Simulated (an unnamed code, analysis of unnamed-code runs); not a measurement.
# Charge state 0 of V_Li in LiCl (Fm-3m), part 2 of 2

Wanted: the geometry of V_Li at charge 0 in LiCl (Fm-3m), and the states that it brings. We take a cell of 54 host atoms with 1 Li taken out.

unnamed code; plane-wave PAW DFT, PBE; relaxation and single points of a defect supercell.

So far: Set-up; Relaxing the atoms, PBE.

**3. Single point**

Level of this step: plane-wave PAW DFT, PBE; single point of a neutral defect supercell on the structure relaxed with PBE; PAW set soft_1 (unnamed code).

The relaxed structure is kept and the sampling changed to a 2×2×2 shifted mesh. This run also reports how far each state near the gap is spread, and the spin density at the nuclei.

The sampling is now a 2×2×2 shifted mesh.

q0_M1.point/input.yaml reads:

```yaml
crystal:
  checkpoint: "../q0_M1.relax_smeared.run"
  host: checkpoint
basis:
  ecutwfc: 420
  xc_grid: 2
hamiltonian:
  xc: pbe
  pseudopotentials: { kind: paw, paw: { folder: soft_1 } }
kpoints:
  mp_grid: { grid: [2, 2, 2], shift: [0.5, 0.5, 0.5] }
magnetization:
  spin_polarized: true
  initial_magnetization: 1
  spin_locking: { lock_magnetization: hard }
scf:
  occupations: { method: fermi_dirac, width: 0.01 }
  max_iter: 60
output:
  forces: true
  eigenvalues: true
  charged_corrections:
    epsilon: 3.15
    static_epsilon: 9.35
    defect_position: [0.666667, 0.666667, 0.333333]
  eigenstates: { localisation: true }
  populations: true
  efg: {}
  band_densities: [{ bands: [v1, v1] }, { bands: [c1, c1] }]
  write_density: true
  write_potential: true
  volumetric_format: npy
  elf: true
checkpoint:
  read: "../q0_M1.relax_smeared.run"
  write: "../q0_M1.point.run"
  compress: false
  write_wavefunctions: false
  write_every: 100000
```

On the command line:

```bash
dft run input.yaml --threads 4 --pin off --max-ram 7536MiB --backend cpu --events-out ev --progress --plain --runs-dir out
```

Numbers of over 12 decimals in the logs are rounded to 6 here.

Output:

```text
[...]
crystal.checkpoint: the structure is that of <dir>, a `relax` run, at its step 4: its result, under pbe at a charge of 0 e; 53 atoms read, 0 with a starting moment; crystal.structure_sha256 for this input is
[...]
Crystal: 53 atoms, lattice volume = 921.567 Å³
Basis set: ecut = 420 eV, 18053 PW (Γ), exchange–correlation on 150×150×150 points (8 copies of the dense FFT grid, shifted against one another)
Bands: 187, of which v1, the nominal top of the filled ones, is band 134 counted from 1 (133 counted from 0)
Symmetry: 1 space group operations
[...]
k-points: 4 of 8 (time reversal used)
[...]
Stability of the state it starts from, as read at its close in the collinear treatment: not read negative (Ritz values of 1 − χ₀K, real part plus size of imaginary part, from 0.98 to 1.1, by its mixing steps under no symmetry); [...]
Starting moments: Σ|m| = 1 μB on 53 of 53 sites; this step starts from the density that it was given
[...]
SCF iter   1: F=—  HF=-34562.119465 eV  |F-HF|=—  |Δ(HF+E_count)|=         —  Δρ=1.24e-3 (↑6.24e-4 ↓1.24e-3)  dr2=3.45e-2  dr2_m=2.45e-3  M=1.000 μB ∫|m|=1.032 μB  β_m=0.30  ethr=1.12e-5  ⟨swp⟩=11.8  Hψ=16056  notcnv=0  defer=127
[...]
spin=Collinear: Resta preconditioning applied to the charge; magnetization (m = ρ↑ − ρ↓) channel mixes plain (no charge-response kernel on spin).
SCF iter   2: F=—  HF=-34562.113571 eV  |F-HF|=—  |Δ(HF+E_count)|=   5.89e-3  Δρ=8.34e-4 (↑3.70e-4 ↓8.34e-4)  dr2=1.30e-2  dr2_m=1.28e-3  M=1.000 μB ∫|m|=1.032 μB  β_m=0.54  ethr=1.12e-5  ⟨swp⟩=1.0  Hψ=1728  notcnv=0  defer=169
[...]
SCF iter  11: F=-34562.111115 eV  HF=-34562.111115 eV  |F-HF|=2.59e-9  |Δ(HF+E_count)|=   2.74e-9  Δρ=3.47e-7 (↑1.04e-7 ↓3.47e-7)  dr2=3.79e-9  dr2_m=2.23e-10  M=1.000 μB ∫|m|=1.034 μB  ethr=1.54e-12  ⟨swp⟩=7.1  Hψ=6675  notcnv=0
SCF 1 converged in 11 iterations: F = -34562.111115 eV  dr2 = 3.79e-9
[...]
SCF converged after 11 iterations
[...]
Magnetization: 1.0000 μB (134.0000 up, 133.0000 down)
Absolute magnetization: 1.0340 μB (∫|ρ↑−ρ↓|, with the PAW one-centre terms)
[...]
Per-site moments (μB) at R_I (Å): [(0.000651785, 1.018888), (0.030935, 1.057062), (1.4467439572706675e-5, 1.056738), [... 50 left out ...]
Free energy (F): -34562.111115 eV
[...]
Internal energy: -34562.104760 eV  (E = F + TS)
E sigma→0 (E₀):  -34562.107938 eV
Entropy (-TS):   -0.006355 eV (-0.120 meV/atom)
Fermi energy:    1.486201 (↑ 4.729723, ↓ 1.485653) eV
[...]
--- Forces (eV/Å), atoms counted from 1 ---
  atom   1  Li     0.01191846     0.01121129     0.01012984
  atom   2  Cl    -0.00751961    -0.00730947     0.00438385
  [... 6 atoms left out ...]
  atom   9  Li     0.00919327    -0.00880080    -0.00025791
  [... 3 atoms left out ...]
  atom  13  Li     0.00686198     0.00040740    -0.01007078
  [... 14 atoms left out ...]
  atom  28  Cl     0.00587741     0.00566382     0.03345897
  [... 3 atoms left out ...]
  atom  32  Cl     0.00691349     0.03403877     0.00629656
  [... 1 atom left out ...]
  atom  34  Cl    -0.03479626    -0.00624660    -0.00696417
  [... 4 atoms left out ...]
  atom  39  Li     0.00850819    -0.00407772     0.00560395
  [... 4 atoms left out ...]
  atom  44  Cl     0.03426703     0.00665460     0.00642105
  atom  45  Li    -0.00469539     0.00398504    -0.00650366
  atom  46  Cl    -0.00544396    -0.03419526    -0.00666454
  [... 3 atoms left out ...]
  atom  50  Cl    -0.00824017    -0.00678311    -0.03689922
  [... 3 atoms left out ...]
  max |Σ_I F_I| component: 1.06e-5 eV/Å
--- PAW observables at the nuclei: V_zz in 10²¹ V/m², potentials from the cell's mean, atoms counted from 1 ---
  [... 16 lines on atoms farther from the defect left out ...]
  atom   9  Li V_zz =    +0.008104   η = 0.8792   by run symmetry: allowed
            electrostatic potential = -165.001815 V   contact ρ = 94.311633 e/Å³   contact ρ_s (e/Å³): all electrons -0.001734, valence -0.001703
  [... 6 lines on atoms farther from the defect left out ...]
  atom  13  Li V_zz =    +0.008159   η = 0.8823   by run symmetry: allowed
[...]
atom  28  Cl V_zz =    -1.723906   η = 0.1075   by run symmetry: allowed
[...]
atom  32  Cl V_zz =    -1.728940   η = 0.0769   by run symmetry: allowed
[...]
atom  34  Cl V_zz =    -1.707681   η = 0.0613   by run symmetry: allowed
[...]
atom  39  Li V_zz =    +0.010110   η = 0.9905   by run symmetry: allowed
[...]
atom  44  Cl V_zz =    -1.729678   η = 0.0655   by run symmetry: allowed
[...]
atom  45  Li V_zz =    -0.009397   η = 0.9584   by run symmetry: allowed
[...]
atom  46  Cl V_zz =    -1.707359   η = 0.0603   by run symmetry: allowed
[...]
atom  50  Cl V_zz =    -1.724447   η = 0.0420   by run symmetry: allowed
[...]
--- Band table (eV; the first three rows and the last of 8) ---
[...]
[... further k-points left out ...]
--- Löwdin populations: 53 sites ---
  site symbol       q [e]    m [muB]
     0     Li      2.3245    -0.0007
     1     Cl      7.5963     0.0372
  [... 6 atoms left out ...]
     8     Li      2.3194    -0.0007
  [... 3 atoms left out ...]
    12     Li      2.3194    -0.0007
  [... 14 atoms left out ...]
    27     Cl      7.5748     0.0765
  [... 3 atoms left out ...]
    31     Cl      7.5766     0.0739
  [... 1 atom left out ...]
    33     Cl      7.5773     0.0730
  [... 4 atoms left out ...]
    38     Li      2.3194    -0.0007
  [... 4 atoms left out ...]
    43     Cl      7.5765     0.0740
    44     Li      2.3195    -0.0007
    45     Cl      7.5768     0.0736
  [... 3 atoms left out ...]
    49     Cl      7.5792     0.0702
  [... 3 atoms left out ...]
  spilling = 0.005774 (of n_electrons = 267.000000)
--- Band densities, each state counted as filled ---
  window                                       electrons  max residual (eV)  cut levels
  bands: [v1, v1]                    1.000000 + 1.000000             4.3e-8           2
  bands: [c1, c1]                    1.000000 + 1.000000             4.4e-4           0
```

It took 2.4 min on 4 threads of Arm Neoverse V1, shared host; peak memory 3.5 GiB.

Under PBE at a 2×2×2 shifted mesh the largest force component on this structure is 0.04 eV/Å.

From eigenstates.tsv, first k-point; energies on the run's zero. The participation number counts the atoms that a state is spread over, of 53; bands count from 0.

| spin | band | energy (eV) | occupation | participation | largest share on | share |
| --- | --- | --- | --- | --- | --- | --- |
| down | 126 | 1.290 | 1.00 | 18.5 | Cl28 | 0.09 |
| down | 127 | 1.304 | 1.00 | 25.8 | Cl36 | 0.05 |
| down | 128 | 1.332 | 1.00 | 18.8 | Cl6 | 0.13 |
| down | 129 | 1.333 | 1.00 | 18.7 | Cl6 | 0.13 |
| down | 130 | 1.434 | 0.99 | 13.0 | Cl50 | 0.16 |
| down | 131 | 1.434 | 0.99 | 13.0 | Cl46 | 0.16 |
| down | 132 | 1.494 | 0.30 | 23.3 | Cl28 | 0.08 |
| down | 133 | 1.495 | 0.29 | 23.2 | Cl32 | 0.09 |
| down | 134 | 8.012 | 0.00 | 51.7 | Cl6 | 0.03 |
| down | 135 | 8.349 | 0.00 | 52.0 | Li5 | 0.02 |
| down | 136 | 8.682 | 0.00 | 49.4 | Li5 | 0.03 |
| up | 128 | 1.297 | 1.00 | 19.5 | Cl6 | 0.13 |
| up | 129 | 1.298 | 1.00 | 19.4 | Cl6 | 0.13 |
| up | 130 | 1.357 | 1.00 | 16.0 | Cl50 | 0.14 |
| up | 131 | 1.357 | 1.00 | 16.0 | Cl32 | 0.11 |
| up | 132 | 1.437 | 1.00 | 27.6 | Cl50 | 0.07 |
| up | 133 | 1.437 | 1.00 | 27.5 | Cl46 | 0.06 |
| up | 134 | 8.004 | 0.00 | 51.8 | Cl6 | 0.03 |
| up | 135 | 8.345 | 0.00 | 52.0 | Li5 | 0.02 |
| up | 136 | 8.677 | 0.00 | 49.4 | Li5 | 0.03 |
| up | 137 | 8.726 | 0.00 | 47.2 | Cl48 | 0.03 |
| up | 138 | 8.726 | 0.00 | 47.2 | Cl38 | 0.03 |

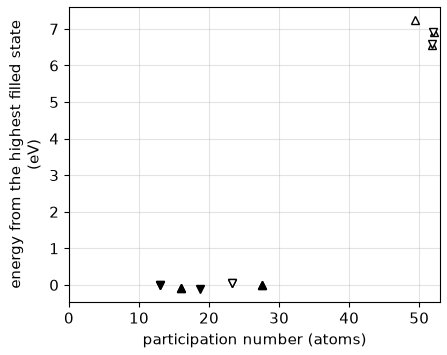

States next to the filling edge at the first k-point: energy against spread. Filled marks are occupied, open marks empty; triangles up and down are the spins.

Löwdin populations of the atoms near the centre, and their excess over far atoms of the same element, which can also hold differences between inequivalent host sites (the log counts sites from 0):

| atom | distance from the centre (Å) | electrons | excess |
| --- | --- | --- | --- |
| Cl44 | 2.67 | 7.577 | -0.024 |
| Cl28 | 2.67 | 7.575 | -0.026 |
| Cl46 | 2.67 | 7.577 | -0.023 |
| Cl32 | 2.67 | 7.577 | -0.024 |
| Cl34 | 2.67 | 7.577 | -0.023 |
| Cl50 | 2.67 | 7.579 | -0.021 |
| Li39 | 3.57 | 2.319 | -0.003 |
| Li9 | 3.57 | 2.319 | -0.003 |

The largest moments in the atoms' spheres: Cl28 0.06, Cl44 0.06, Cl32 0.06, Cl46 0.06, Cl34 0.06, Cl50 0.05 μB.

Isotropic hyperfine couplings from the contact spin densities (Fermi contact term with core polarisation, no dipolar part), the largest:

| atom | isotope | distance from the centre (Å) | contact spin density (e/Å³) | A (MHz) |
| --- | --- | --- | --- | --- |
| Cl28 | 35Cl | 2.67 | 0.0239 | 1.6 |
| Cl44 | 35Cl | 2.67 | 0.0232 | 1.5 |
| Cl32 | 35Cl | 2.67 | 0.0231 | 1.5 |
| Cl46 | 35Cl | 2.67 | 0.0230 | 1.5 |
| Cl34 | 35Cl | 2.67 | 0.0228 | 1.5 |
| Cl50 | 35Cl | 2.67 | 0.0219 | 1.4 |
| Cl24 | 35Cl | 5.75 | 0.0117 | 0.8 |
| Cl12 | 35Cl | 5.75 | 0.0117 | 0.8 |
| Cl4 | 35Cl | 5.75 | 0.0114 | 0.7 |
| Cl2 | 35Cl | 5.75 | 0.0114 | 0.7 |

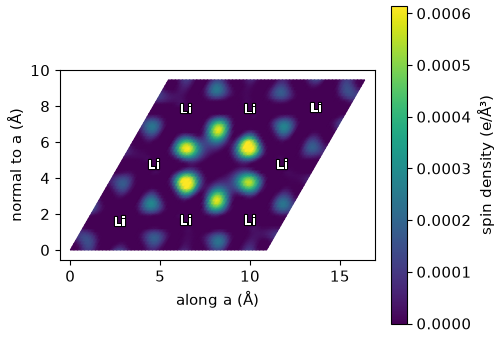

Spin density in the ac plane at fractional y = 0.667, through the centre, with atoms of Li within 0.45 Å of it.

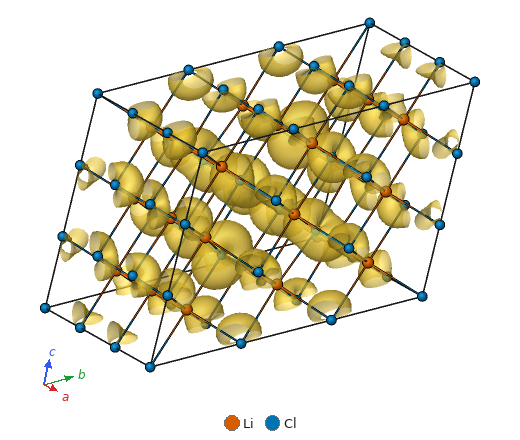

Surface of spin density = 0.0033 e/Å³, which holds about 70 % of the integral of its size. Bonds to atoms that aren't drawn are left out.

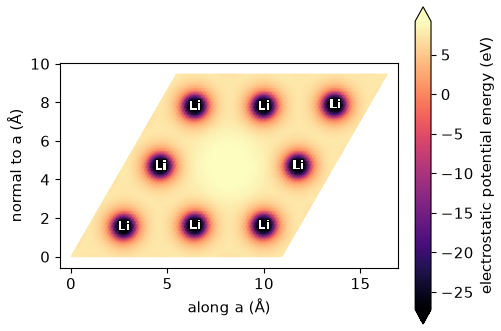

Electrostatic potential energy in the ac plane at fractional y = 0.667, through the centre, with atoms of Li within 0.45 Å of it. With pseudopotentials it is smooth inside the atoms' cores, unlike the true potential.

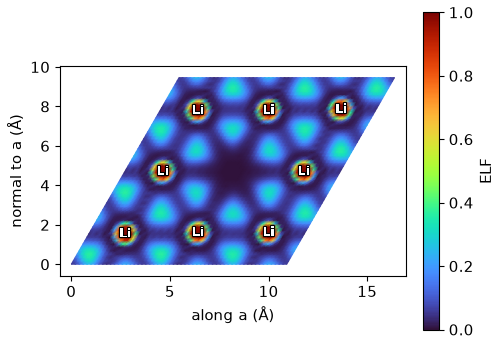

ELF in the ac plane at fractional y = 0.667, through the centre, with atoms of Li within 0.45 Å of it. It is the smooth field of the valence electrons, not physical close to the nuclei.

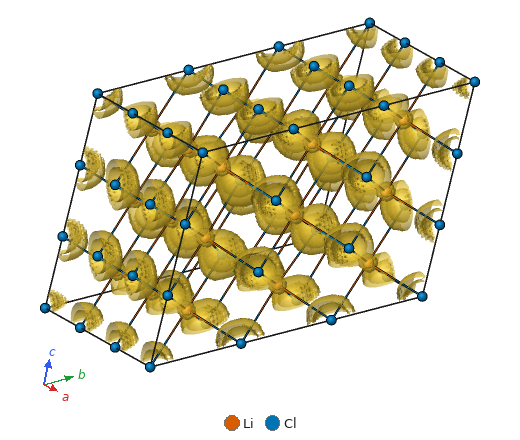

Surface of ELF = 0.85. Bonds to atoms that aren't drawn are left out.

From the caveats of place-levels on the PBE run of this state at a 2×2×2 shifted mesh, each cut to its opening words:

- charge 0 (1 μB): its alignment with the host at atomic sites is doubtful: the cell is too small to show whether the defect's potential has decayed: take a larger one

**4. What came out**

```json
{
  "charge": "0",
  "total moment": "1.00 μB, locked in the input",
  "energy gained in the first finished relaxation of this state as set up": "0.28 eV, from the randomly displaced start",
  "largest displacement from the ideal sites": "0.10 Å",
  "atoms nearest to the centre": "Cl 2.67, Cl 2.67, Cl 2.67, Cl 2.67, Cl 2.67, Cl 2.67 Å",
  "states at the filling edge": "filled in part",
  "largest moment in an atom's sphere": "0.06 μB on Cl28; 5 others come within a tenth of that"
}
```

**Reading.** At charge 0 the cell relaxes by 0.28 eV from its start (a figure that depends in part on that start) in its first finished relaxation; after the last one (PBE) atoms stand up to 0.10 Å from the ideal sites. place-levels (PBE) holds charge 0 at 1 μB, and puts (0/−1) at 0.24 eV above the valence top, with a gap of 6.26 eV. The energy fell by 0.284 eV from the randomly displaced start; against the sites as typed, Cl50 ends farthest off, by 0.10 Å. Under PBE at a 2×2×2 shifted mesh, some levels at the filling edge are filled in part, under a smearing of 0.01 eV. Under PBE the spin or a carrier reads as spread out; as far as it is, those hyperfine couplings shrink as the cell grows and aren't those of a centre alone. Keep in mind: PBE makes the gap too small and tends to spread out bound carriers.

[Logs are printed without paths, hosts, clocks, repeated set-up lines and the standing remarks that a program may print on its own settings, such as how far it seeks lower states.]

[Hosts, paths, dates, database ids (printed as entryN), source tags and the programs' standing remarks are cut or masked in the printed files.]

[A defect's name tells the site on which it was built; relaxed atoms can leave that site.]

[For some hosts the program warned that the k-mesh of the response run may be too coarse for force constants and the static dielectric constant; such warnings are not shown here.]
